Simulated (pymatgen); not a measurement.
# Two forms of V₆AgO₁₅ told apart by their powder lines

V₆AgO₁₅ is shown here in two structures: monoclinic Cm with a = 15.711 Å, b = 3.664 Å, c = 10.239 Å and β = 109.7°, and triclinic P1̄ with a = 7.318 Å, b = 7.998 Å, c = 10.226 Å, α = 70.8°, β = 90.0° and γ = 76.8°; both cells were computed by DFT. Both are simulations from the crystal structure: X-rays of 0.5 Å, from 2° to 8°, kinematic theory, the atoms at rest. Lines under 1 % of the strongest are left out.

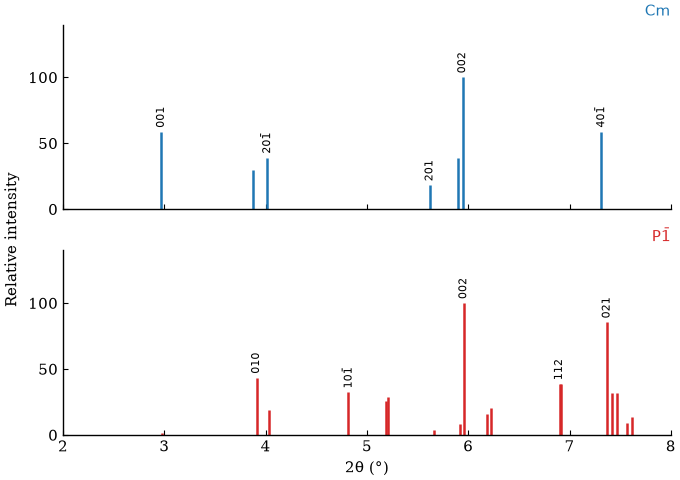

A line at 4.82° (32 %) points to P1̄: Cm has none within 0.6° of it. The Cm form takes 12.6 Å³ an atom, the P1̄ form 12.5 Å³. The simulation doesn't tell which of the two is stable.

What the underlying runs cost (pymatgen, X-ray powder pattern, V6AgO15): 2 runs, 1.4 to 1.5 s each, on 1 thread of Arm Neoverse V1, shared host.
